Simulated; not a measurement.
# V_P in AlP: formation energy and charge states

A P vacancy (V_P) in AlP (F4̄3m), in a supercell of 54 atoms. The energies are r²SCAN results of an electronic-structure code. Zero on the horizontal axis is the valence edge.

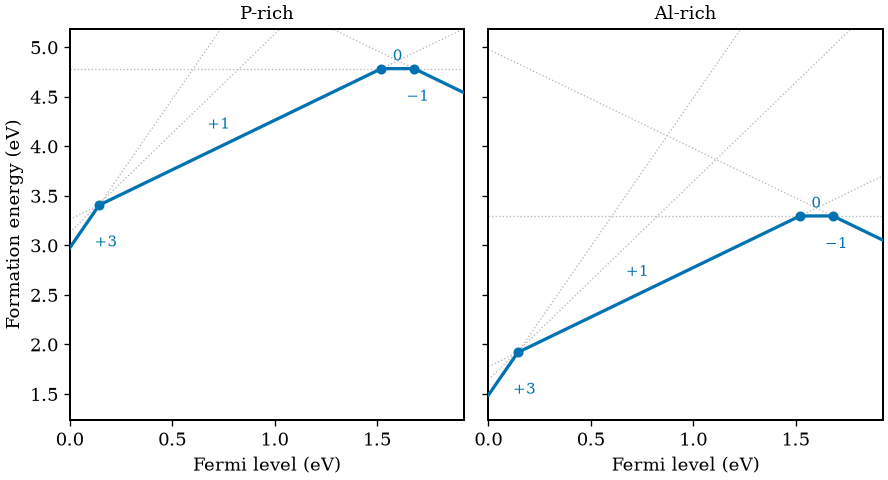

As the Fermi level rises through the gap, the lowest state goes +3 → +1 → 0 → −1. The transition levels are ε(+3/+1) = 0.14 eV, ε(+1/0) = 1.52 eV and ε(0/−1) = 1.68 eV, counted from the valence edge. +2 is never the lowest state: the defect goes from +3 straight to +1, which is called negative-U behaviour. ε(+3/+1) lies so close to a band edge that a cell of 54 atoms can't tell it from a shallow level. The range of 0 is narrower than the shift that the finite-size corrections give these levels, so it is uncertain. Going from P-rich to Al-rich conditions lowers all formation energies by 1.49 eV and leaves the transition levels where they are. Dotted lines continue the other charge states. Each limit is set by that element alone; where another compound of these elements is stable, the true range is narrower. Charge states from +3 to −1 were run. The corrections for finite cell size reach 0.94 eV. The gap is 1.93 eV in r²SCAN, as a rule still less than the measured one.

Unless a measurement is named, the values are calculated.

Wall times in the study that this comes from, which may hold more runs than are used here, all on 4 threads of Arm Neoverse V2, shared host:

| run | level | formula | atoms | charge | k-mesh | cutoff | runs | wall time |
| --- | --- | --- | --- | --- | --- | --- | --- | --- |
| relaxation of atoms | r2SCAN | Al27P26 | 53 | -1 to +3 | 2×2×2 | 500 eV | 3 | 3.4 to 6.2 min each |
| relaxation of atoms | r2SCAN, spin-polarised | Al27P26 | 53 | -1 to +2 | 2×2×2 | 500 eV | 3 | 8.9 to 20 min each |
| relaxation of atoms | r2SCAN | AlP | 2 | 0 | 6×6×6 | 500 eV | 1 | 1.4 s |
| SCF, from a saved state | r2SCAN | Al27P26 | 53 | -1 to +3 | 2×2×2 | 500 eV | 3 | 33 to 39 s each |
| SCF, from a saved state | r2SCAN, spin-polarised | Al27P26 | 53 | 0 | 2×2×2 | 500 eV | 5 | 2.6 to 4.3 min each |
| SCF and fields at the nuclei, from a saved state | r2SCAN, spin-polarised | Al27P26 | 53 | -1 to +2 | 2×2×2 | 500 eV | 3 | 78 to 85 s each |
| SCF and bands | r2SCAN | AlP | 2 | 0 | 6×6×6 | 500 eV | 1 | 2 s |
| place-levels (post-processing) | r2SCAN | Al27P26 | 53 | 0 | – | – | 1 | 0.5 s |

Each time is that of one step. Some steps read the files of earlier runs, which need not all be listed here.
